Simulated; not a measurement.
# How the magnetic order of V₃Au melts

V₃Au, cubic, space group Pm3̄n (No. 223), a = 4.853 Å. Classical Heisenberg spins (384 of them), simulated by Monte Carlo with exchange couplings computed with PBEsol.

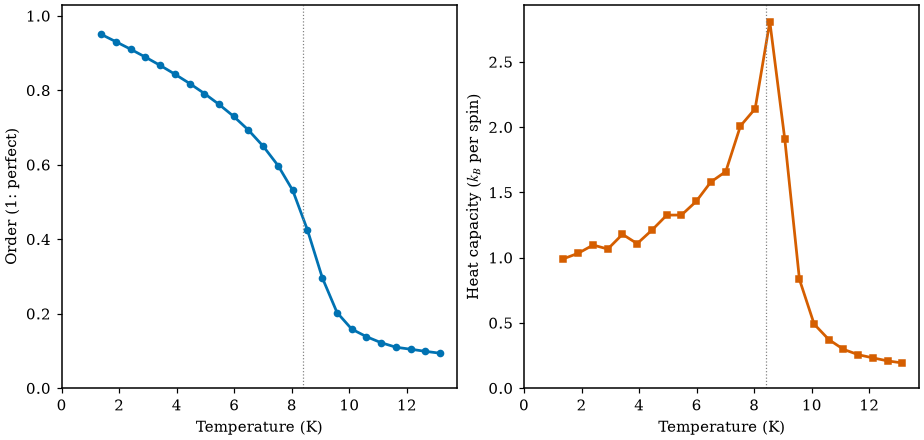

The heat capacity peaks near 8.4 K, where the ferromagnetic order breaks down; the grid of temperatures makes this uncertain by some 0.5 K. Mean-field theory with the same couplings puts the transition at 11.6 K, about 40 % higher, because it leaves out the fluctuations of neighbouring spins. Couplings and temperature belong to the order that was computed; the real material may order differently. Above the peak a little order remains because the simulated piece of crystal is finite, and the scatter of the points is statistical. Towards low temperature the heat capacity tends to one k_B per spin, not to zero: the spins are classical vectors.

The structure is taken as given: this run doesn't tell whether it is the form that the compound takes at room conditions.

Run time: 24 min on 4 threads of Intel Xeon Platinum 8375C at 2.90GHz (Ice Lake), shared host (SCF, exchange couplings and bands, from a saved state, PBEsol, spin-polarised, V3Au, 8 atoms, k-mesh 8×8×8, cutoff 420 eV). The earlier runs whose files it reads are not counted.
